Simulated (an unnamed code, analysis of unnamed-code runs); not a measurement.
# Preparing TaAlO4 (C2/m) as a host crystal, part 3 of 3

Aim: the runs on the perfect crystal TaAlO4 (C2/m) that a defect calculation needs first.

unnamed code; plane-wave PAW DFT, LDA; single point of the host's primitive cell on a dense mesh (the session's first sound run).

So far: Set-up; Primitive cell on a dense mesh; Self-consistent run; Defect free supercell relaxed from its symmetric sites.

### Step 5. Defect free supercell relaxed from displaced atoms

This step: plane-wave PAW DFT, LDA; relaxation of the defect-free supercell from random displacements, a test of the host's stability (unnamed code).

The input, pristine.rattled/input.yaml:

```yaml
crystal:
  lattice:
    - [0.0, -11.2497219756, 0.0]
    - [-12.0517728624, 3.7499073252, -0.0020329923]
    - [3.9027782187, 0.0, -12.1971294045]
  atoms:
    - { symbol: Ta, position: [0.2980209542, 0.3940628625, 0.3840099074] }
    - { symbol: Ta, position: [0.0353123792, 0.1059371375, 0.1159900926] }
    - { symbol: Al, position: [0.2663918285, 0.2991754854, 0.0895154761] }
    - { symbol: Al, position: [0.0669415049, 0.2008245146, 0.4104845239] }
    - { symbol: O, position: [0.119316348, 0.357949044, 0.3990185498] }
    - { symbol: O, position: [0.2140169853, 0.142050956, 0.1009814502] }
    - { symbol: O, position: [0.3140600097, 0.4421800292, 0.0669898397] }
    - { symbol: O, position: [0.0192733236, 0.0578199708, 0.4330101603] }
    - { symbol: O, position: [0.0471194971, 0.1413584912, 0.2631543606] }
    - { symbol: O, position: [0.2862138363, 0.3586415088, 0.2368456394] }
    - { symbol: O, position: [0.087542348, 0.262627044, 0.0710823108] }
    - { symbol: O, position: [0.2457909853, 0.237372956, 0.4289176892] }
    - { symbol: Ta, position: [0.2980209542, 0.3940628625, 0.8840099074] }
    - { symbol: Ta, position: [0.0353123792, 0.1059371375, 0.6159900926] }
    - { symbol: Al, position: [0.2663918285, 0.2991754854, 0.5895154761] }
    - { symbol: Al, position: [0.0669415049, 0.2008245146, 0.9104845239] }
    - { symbol: O, position: [0.119316348, 0.357949044, 0.8990185498] }
    - { symbol: O, position: [0.2140169853, 0.142050956, 0.6009814502] }
    - { symbol: O, position: [0.3140600097, 0.4421800292, 0.5669898397] }
    - { symbol: O, position: [0.0192733236, 0.0578199708, 0.9330101603] }
    - { symbol: O, position: [0.0471194971, 0.1413584912, 0.7631543606] }
    - { symbol: O, position: [0.2862138363, 0.3586415088, 0.7368456394] }
    - { symbol: O, position: [0.087542348, 0.262627044, 0.5710823109] }
    - { symbol: O, position: [0.2457909853, 0.237372956, 0.9289176892] }
    - { symbol: Ta, position: [0.2980209542, 0.8940628625, 0.3840099074] }
    - { symbol: Ta, position: [0.0353123792, 0.6059371375, 0.1159900926] }
    - { symbol: Al, position: [0.2663918285, 0.7991754853, 0.0895154761] }
    - { symbol: Al, position: [0.0669415049, 0.7008245147, 0.4104845239] }
    - { symbol: O, position: [0.119316348, 0.857949044, 0.3990185498] }
    - { symbol: O, position: [0.2140169853, 0.642050956, 0.1009814502] }
[... 108 atom lines left out ...]
    - { symbol: O, position: [0.9807266764, 0.9421800292, 0.5669898397] }
    - { symbol: O, position: [0.6859399903, 0.5578199708, 0.9330101603] }
    - { symbol: O, position: [0.7137861637, 0.6413584912, 0.7631543606] }
    - { symbol: O, position: [0.9528805029, 0.8586415088, 0.7368456394] }
    - { symbol: O, position: [0.7542090147, 0.762627044, 0.5710823109] }
    - { symbol: O, position: [0.912457652, 0.737372956, 0.9289176892] }
basis:
  ecutwfc: 420
  xc_grid: 2
hamiltonian:
  xc: lda
kpoints:
  mp_grid: { grid: [1, 1, 1] }
scf:
  occupations: { method: fermi_dirac, width: 0.01 }
  max_iter: 80
output:
  forces: true
relax:
  f_tol: 0.01
  max_steps: 120
  random_displacement: { amplitude: 0.08, seed: 57 }
checkpoint:
  write: "../pristine.rattled.run"
  compress: false
  write_wavefunctions: false
  write_every: 100000
```

Run with:

```sh
$ dft run input.yaml --threads 4 --pin off --max-ram 15073MiB --backend cpu --events-out ev --progress --plain --runs-dir out
```

Numbers of over 12 decimals in the logs are rounded to 6 here.

Output:

```text
[...]
Crystal: 144 atoms, lattice volume = 1653.765 Å³
Basis set: ecut = 420 eV, 32329 PW (Γ), exchange–correlation on 160×180×180 points (8 copies of the dense FFT grid, shifted against one another)
Bands: 624, of which v1, the nominal top of the filled ones, is band 480 counted from 1 (479 counted from 0)
Symmetry: 1 space group operations
k-points: 1
[...]
SCF iter   1: F=—  HF=-298181.004874 eV  |F-HF|=—  |Δ(HF+E_count)|=         —  Δρ=1.83e-2  dr2=5.32e0  ethr=1.77e-3  ⟨swp⟩=6.0  Hψ=2421  notcnv=0  defer=122
[...]
SCF iter   9: F=-298179.700182 eV  HF=-298179.700183 eV  |F-HF|=1.20e-7  |Δ(HF+E_count)|=   6.53e-7  Δρ=9.38e-6  dr2=1.56e-6  ethr=2.60e-10  ⟨swp⟩=2.0  Hψ=1921  notcnv=0
SCF 1 converged in 9 iterations: F = -298179.700182 eV  dr2 = 1.56e-6
[...]
relax step   1: F+E_penalty+E_count = -298179.70018249 eV  Δ(F+E_penalty+E_count) = +0.000e0 eV  max|allowed force component| = 6.601e0 eV/Å  Δτ_max = 0.0000 Å  (9 SCF iters, dr2 threshold 2.50e-6 eV, accepted)
[...]
relax step   2: F+E_penalty+E_count = -298188.05742858 eV  Δ(F+E_penalty+E_count) = -8.357e0 eV  max|allowed force component| = 1.726e0 eV/Å  Δτ_max = 0.1047 Å  (7 SCF iters, dr2 threshold 1.00e-4 eV, accepted)
relax step   3: F+E_penalty+E_count = -298189.95619524 eV  Δ(F+E_penalty+E_count) = -1.899e0 eV  max|allowed force component| = 9.106e-2 eV/Å  Δτ_max = 0.0955 Å  (7 SCF iters, dr2 threshold 1.00e-4 eV, accepted)
relax step   4: F+E_penalty+E_count = -298189.96979507 eV  Δ(F+E_penalty+E_count) = -1.360e-2 eV  max|allowed force component| = 1.573e-2 eV/Å  Δτ_max = 0.0172 Å  (7 SCF iters, dr2 threshold 5.18e-7 eV, accepted)
SCF iter   1: F=—  HF=-298189.968500 eV  |F-HF|=—  |Δ(HF+E_count)|=         —  Δρ=1.35e-4  dr2=1.75e-4  ethr=1.92e-7  ⟨swp⟩=2.0  Hψ=1114  notcnv=0  defer=139
[...]
SCF iter   6: F=-298189.969945 eV  HF=-298189.969945 eV  |F-HF|=3.32e-9  |Δ(HF+E_count)|=   3.47e-8  Δρ=9.51e-7  dr2=1.51e-8  ethr=1.04e-11  ⟨swp⟩=4.0  Hψ=1690  notcnv=0
SCF 5 converged in 6 iterations: F = -298189.969945 eV  dr2 = 1.51e-8
relax step   5: F+E_penalty+E_count = -298189.96994490 eV  Δ(F+E_penalty+E_count) = -1.498e-4 eV  max|allowed force component| = 1.477e-3 eV/Å  Δτ_max = 0.0021 Å  (6 SCF iters, accepted)
SCF converged after 6 iterations
Free energy (F): -298189.969945 eV
[...]
Internal energy: -298189.969945 eV  (E = F + TS)
E sigma→0 (E₀):  -298189.969945 eV
Fermi energy:    8.680713 eV
[...]
--- Forces (eV/Å), atoms counted from 1 ---
  atom   1  Ta     0.00009313    -0.00019001     0.00016081
  atom   2  Ta    -0.00002265     0.00040339    -0.00089808
  atom   3  Al     0.00023279    -0.00023544    -0.00111310
  atom   4  Al    -0.00066121    -0.00009909     0.00087919
  atom   5  O      0.00019176     0.00015966    -0.00015651
  atom   6  O     -0.00012326    -0.00005125    -0.00006417
  atom   7  O      0.00034936     0.00013020     0.00012473
  atom   8  O     -0.00005848     0.00025482    -0.00031015
  atom   9  O      0.00001492     0.00023791     0.00005364
  atom  10  O     -0.00028684    -0.00000759     0.00012431
  atom  11  O     -0.00038813    -0.00000796     0.00055759
  atom  12  O      0.00069253    -0.00013374    -0.00072978
  atom  13  Ta     0.00032761    -0.00023600     0.00076672
  atom  14  Ta    -0.00025415    -0.00001814    -0.00048305
  atom  15  Al     0.00029564     0.00022283    -0.00053978
  atom  16  Al     0.00040049    -0.00023481     0.00051300
  atom  17  O     -0.00009225     0.00009283     0.00009798
  atom  18  O     -0.00016010     0.00033425    -0.00001521
  atom  19  O     -0.00004523    -0.00005636    -0.00023132
  atom  20  O     -0.00068865    -0.00002972    -0.00018446
  atom  21  O     -0.00003993    -0.00028570     0.00017508
  atom  22  O      0.00023184    -0.00007730    -0.00056177
  atom  23  O      0.00012191     0.00063787     0.00047080
  atom  24  O     -0.00032438    -0.00015665    -0.00045278
  atom  25  Ta     0.00056560    -0.00071717     0.00082885
  atom  26  Ta    -0.00061105    -0.00000406    -0.00054525
  atom  27  Al     0.00005035    -0.00037503    -0.00046666
  atom  28  Al     0.00036609    -0.00003214     0.00129480
  atom  29  O     -0.00033930     0.00073613    -0.00024222
  atom  30  O      0.00025665     0.00061574     0.00043758
  atom  31  O     -0.00007731    -0.00028033     0.00042186
  atom  32  O     -0.00016932     0.00012688    -0.00007452
  atom  33  O      0.00005029     0.00012032    -0.00055650
  atom  34  O     -0.00022783    -0.00001229    -0.00065101
  atom  35  O     -0.00020883    -0.00006498     0.00041978
  atom  36  O     -0.00012802     0.00021430    -0.00007875
  atom  37  Ta     0.00062943     0.00001121     0.00081738
  atom  38  Ta    -0.00006586     0.00012372    -0.00052372
  atom  39  Al     0.00069157    -0.00025670    -0.00065287
  atom  40  Al    -0.00033988    -0.00049286     0.00013463
[...]
atom 133  Ta     0.00056604     0.00055591     0.00116690
  atom 134  Ta    -0.00013455     0.00039468    -0.00090787
  atom 135  Al     0.00036556     0.00047624    -0.00035821
  atom 136  Al    -0.00036753     0.00016923     0.00029172
  atom 137  O     -0.00024242    -0.00027975    -0.00008091
  atom 138  O     -0.00004594    -0.00094560     0.00004440
  atom 139  O     -0.00001229     0.00004916    -0.00025599
  atom 140  O      0.00056176    -0.00009198    -0.00008826
  atom 141  O      0.00023296    -0.00010002     0.00045092
  atom 142  O      0.00028102    -0.00028470     0.00035796
  atom 143  O     -0.00062738    -0.00007981     0.00013378
  atom 144  O      0.00030014    -0.00047900    -0.00007735
  max |Σ_I F_I| component: 8.74e-6 eV/Å
--- Relaxed structure (5 steps of the walk, 5 accepted, 0 SCFs on fresh bases) ---
  F+E_penalty+E_count = -298189.96994490 eV   max|allowed force component| = 1.477e-3 eV/Å
  atoms:
    - { symbol: Ta, position: [0.298280, 0.394047, 0.383940] }
    - { symbol: Ta, position: [0.035653, 0.106186, 0.115746] }
    - { symbol: Al, position: [0.266698, 0.299344, 0.089433] }
    - { symbol: Al, position: [0.067236, 0.200889, 0.410253] }
    - { symbol: O, position: [0.119755, 0.358464, 0.398557] }
    - { symbol: O, position: [0.214178, 0.141767, 0.101130] }
    - { symbol: O, position: [0.314358, 0.442375, 0.066845] }
    - { symbol: O, position: [0.019579, 0.057861, 0.432840] }
    - { symbol: O, position: [0.047517, 0.141738, 0.262997] }
    - { symbol: O, position: [0.286420, 0.358490, 0.236689] }
    - { symbol: O, position: [0.087863, 0.262802, 0.070731] }
    - { symbol: O, position: [0.246072, 0.237434, 0.428959] }
    - { symbol: Ta, position: [0.298266, 0.394057, 0.883945] }
    - { symbol: Ta, position: [0.035671, 0.106185, 0.615748] }
    - { symbol: Al, position: [0.266722, 0.299345, 0.589439] }
    - { symbol: Al, position: [0.067216, 0.200895, 0.910253] }
    - { symbol: O, position: [0.119740, 0.358467, 0.898561] }
    - { symbol: O, position: [0.214199, 0.141767, 0.601139] }
    - { symbol: O, position: [0.314371, 0.442370, 0.566844] }
    - { symbol: O, position: [0.019554, 0.057864, 0.932844] }
    - { symbol: O, position: [0.047507, 0.141738, 0.762998] }
    - { symbol: O, position: [0.286421, 0.358502, 0.736693] }
    - { symbol: O, position: [0.087884, 0.262800, 0.570732] }
    - { symbol: O, position: [0.246054, 0.237431, 0.928958] }
    - { symbol: Ta, position: [0.298265, 0.894047, 0.383945] }
    - { symbol: Ta, position: [0.035641, 0.606186, 0.115750] }
    - { symbol: Al, position: [0.266684, 0.799344, 0.089440] }
    - { symbol: Al, position: [0.067219, 0.700892, 0.410258] }
    - { symbol: O, position: [0.119740, 0.858459, 0.398557] }
    - { symbol: O, position: [0.214171, 0.641776, 0.101138] }
    - { symbol: O, position: [0.314342, 0.942375, 0.066858] }
    - { symbol: O, position: [0.019563, 0.557861, 0.432845] }
    - { symbol: O, position: [0.047501, 0.641738, 0.262999] }
    - { symbol: O, position: [0.286403, 0.858493, 0.236695] }
    - { symbol: O, position: [0.087848, 0.762801, 0.070733] }
    - { symbol: O, position: [0.246056, 0.737431, 0.428966] }
    - { symbol: Ta, position: [0.298255, 0.894054, 0.883950] }
    - { symbol: Ta, position: [0.035652, 0.606182, 0.615749] }
    - { symbol: Al, position: [0.266701, 0.799340, 0.589442] }
    - { symbol: Al, position: [0.067202, 0.700893, 0.910254] }
    - { symbol: O, position: [0.119728, 0.858472, 0.898565] }
    - { symbol: O, position: [0.214175, 0.641762, 0.601136] }
    - { symbol: O, position: [0.314370, 0.942367, 0.566855] }
    - { symbol: O, position: [0.019548, 0.557866, 0.932844] }
    - { symbol: O, position: [0.047501, 0.641745, 0.763001] }
    - { symbol: O, position: [0.286409, 0.858492, 0.736699] }
    - { symbol: O, position: [0.087863, 0.762799, 0.570735] }
    - { symbol: O, position: [0.246043, 0.737439, 0.928964] }
    - { symbol: Ta, position: [0.631614, 0.394048, 0.383949] }
    - { symbol: Ta, position: [0.368984, 0.106185, 0.115751] }
    - { symbol: Al, position: [0.600027, 0.299339, 0.089442] }
    - { symbol: Al, position: [0.400566, 0.200889, 0.410256] }
    - { symbol: O, position: [0.453087, 0.358461, 0.398558] }
    - { symbol: O, position: [0.547517, 0.141771, 0.101143] }
    - { symbol: O, position: [0.647684, 0.442372, 0.066856] }
    - { symbol: O, position: [0.352904, 0.057858, 0.432843] }
    - { symbol: O, position: [0.380851, 0.141742, 0.263001] }
    - { symbol: O, position: [0.619751, 0.358489, 0.236699] }
    - { symbol: O, position: [0.421193, 0.262799, 0.070731] }
    - { symbol: O, position: [0.579407, 0.237438, 0.428966] }
    - { symbol: Ta, position: [0.631596, 0.394048, 0.883948] }
    - { symbol: Ta, position: [0.369003, 0.106178, 0.615748] }
    - { symbol: Al, position: [0.600053, 0.299339, 0.589440] }
    - { symbol: Al, position: [0.400549, 0.200892, 0.910253] }
[...]
- { symbol: Ta, position: [0.631600, 0.894047, 0.383939] }
    - { symbol: Ta, position: [0.368975, 0.606187, 0.115747] }
    - { symbol: Al, position: [0.600018, 0.799343, 0.089433] }
    - { symbol: Al, position: [0.400549, 0.700889, 0.410249] }
[...]
- { symbol: Ta, position: [0.631587, 0.894054, 0.883945] }
    - { symbol: Ta, position: [0.368988, 0.606181, 0.615740] }
    - { symbol: Al, position: [0.600037, 0.799345, 0.589438] }
    - { symbol: Al, position: [0.400537, 0.700895, 0.910250] }
[...]
- { symbol: Ta, position: [0.964947, 0.394049, 0.383947] }
    - { symbol: Ta, position: [0.702323, 0.106187, 0.115748] }
    - { symbol: Al, position: [0.933368, 0.299346, 0.089441] }
    - { symbol: Al, position: [0.733908, 0.200888, 0.410253] }
[...]
- { symbol: Ta, position: [0.964933, 0.394054, 0.883948] }
    - { symbol: Ta, position: [0.702338, 0.106182, 0.615745] }
    - { symbol: Al, position: [0.933389, 0.299341, 0.589441] }
    - { symbol: Al, position: [0.733885, 0.200897, 0.910254] }
[...]
- { symbol: Ta, position: [0.964935, 0.894050, 0.383945] }
    - { symbol: Ta, position: [0.702306, 0.606183, 0.115748] }
    - { symbol: Al, position: [0.933356, 0.799345, 0.089440] }
    - { symbol: Al, position: [0.733889, 0.700894, 0.410257] }
[...]
- { symbol: O, position: [0.714166, 0.641738, 0.262998] }
    - { symbol: O, position: [0.953071, 0.858495, 0.236694] }
    - { symbol: O, position: [0.754514, 0.762797, 0.070730] }
    - { symbol: O, position: [0.912724, 0.737435, 0.428965] }
    - { symbol: Ta, position: [0.964921, 0.894055, 0.883951] }
    - { symbol: Ta, position: [0.702321, 0.606183, 0.615747] }
    - { symbol: Al, position: [0.933371, 0.799348, 0.589446] }
    - { symbol: Al, position: [0.733872, 0.700890, 0.910252] }
    - { symbol: O, position: [0.786391, 0.858463, 0.898555] }
    - { symbol: O, position: [0.880847, 0.641775, 0.601138] }
    - { symbol: O, position: [0.981030, 0.942373, 0.566847] }
    - { symbol: O, position: [0.686215, 0.557860, 0.932841] }
    - { symbol: O, position: [0.714169, 0.641742, 0.762999] }
    - { symbol: O, position: [0.953073, 0.858510, 0.736700] }
    - { symbol: O, position: [0.754529, 0.762801, 0.570731] }
    - { symbol: O, position: [0.912711, 0.737437, 0.928966] }
```

The job ended after 2.1 min (4 threads of Arm Neoverse V1, shared host; peak memory 2.6 GiB).

Step by step:

```csv
step,energy less that of the first step (eV),largest force component (eV/Å)
1,0.0000,6.6011
2,-8.3572,1.7264
3,-10.2560,0.0911
4,-10.2696,0.0157
5,-10.2698,0.0015
```

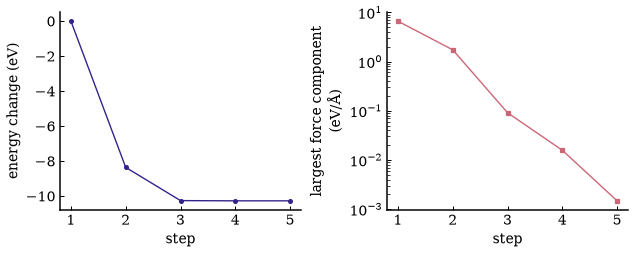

Energy and largest force along the relaxation.

The relaxation ends 71 meV an atom lower than the displaced start, with a largest force component of 0.0015 eV/Å.

### Step 6. What came out

```yaml
supercell_relaxed_in_its_symmetry_less_the_displaced_and_relaxed_one: 0.000 eV
energy_an_atom_at_the_zone_centre_alone_less_that_on_the_dense_mesh: -0.001 eV
```

Step 5: The energy fell by 10.270 eV from the randomly displaced start; against the sites as typed, O42 ends farthest off, by 0.01 Å, once the mean shift is taken out. The displaced cell ends within 0.01 eV of the symmetric one relaxed in its symmetry, so no lower structure shows in this supercell. All at zero temperature.

[Logs are printed without paths, hosts, clocks, repeated set-up lines and the standing remarks that a program may print on its own settings, such as how far it seeks lower states.]

[Hosts, paths, dates, database ids (printed as entryN), source tags and the programs' standing remarks are cut or masked in the printed files.]

[Runs of the host that timed out are not shown.]

[For some hosts the program warned that the k-mesh of the response run may be too coarse for force constants and the static dielectric constant; such warnings are not always shown.]
